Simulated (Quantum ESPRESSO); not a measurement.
The O K edge of atom 5 in Sr2YTaO6 (I4/m), with 1 Ta at 1.99 Å and 1 Y at 2.23 Å (bent, 152°, site symmetry m), was computed in 2 ways: full core hole (charged cell) and no core hole. Program and functional: Quantum ESPRESSO XSpectra, PBEsol, without spin-orbit coupling, Lorentzian half width 0.3 eV up to 4 eV, rising linearly to 2.5 eV at 25 eV; cells of 10 atoms.

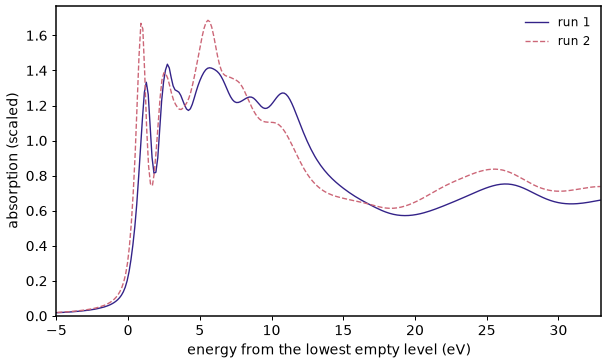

Each run is counted from its own lowest empty level or Fermi level and scaled to a mean of 1 over its first 20 eV. (XSpectra's own axis starts at xe0, in the gap; it has been shifted.)

Question: Which run is which?

Run 1: no core hole (area from −2 to 6 eV 7.0, main maxima 1.3 eV (1.33), 2.7 eV (1.44), 5.7 eV (1.42) and 10.7 eV (1.27)). Run 2: full core hole (charged cell) (area from −2 to 6 eV 7.7, main maxima 0.9 eV (1.67), 2.5 eV (1.39) and 5.6 eV (1.69)). With each curve scaled to its own mean, the area from −2 to 6 eV with the hole is 7.7 against 7.0, and the centre of weight from −1 to 20 eV moves by -0.3 eV (first and strongest maxima below 20 eV: 1.3 eV (1.33), 2.7 eV (1.44) and 5.7 eV (1.42) without the hole, 0.9 eV (1.67), 2.5 eV (1.39) and 5.6 eV (1.69) with it); the shape changes all the same, by 16 % r.m.s.

Wall times in the study that this comes from, which may hold more runs than are used here (PBEsol, Sr2YTaO6, 10 atoms, cutoff 50 Ry), on shared hosts:

| program | run | k-mesh | core hole | hardware | wall time |
| --- | --- | --- | --- | --- | --- |
| Quantum ESPRESSO's pw.x | SCF | 7×7×7 | – | 4 MPI ranks of Intel Xeon 6975P-C (Granite Rapids) | 4.1 min |
| Quantum ESPRESSO's xspectra.x | a stored spectrum broadened anew | 6×6×6 | – | 1 thread of Intel Xeon 6975P-C (Granite Rapids) | 8.7 s |
| Quantum ESPRESSO's pw.x | SCF | 4×4×4 | FCH | 4 MPI ranks of Intel Xeon 6975P-C (Granite Rapids) | 41 s |
| Quantum ESPRESSO's xspectra.x | a stored spectrum broadened anew | 5×5×5 | FCH | 1 thread of Intel Xeon 6975P-C (Granite Rapids) | 5.6 s |

Each time is that of one step. Some steps read the files of earlier runs, which need not all be listed here.

[Hosts, paths, dates, database ids (printed as entryN), source tags and the programs' standing remarks are cut or masked in the printed files.]

[Lists of maxima count a maximum above −3 eV only where it reaches 4 % of the highest in the window and stands out from its surroundings by 2 % of it (1.5 % where it reaches 55 %); shoulders and weaker maxima are passed over, and of the rest the first, up to two pre-edge ones and the few strongest are named.]

[This study's Quantum ESPRESSO runs used version 7.5.]
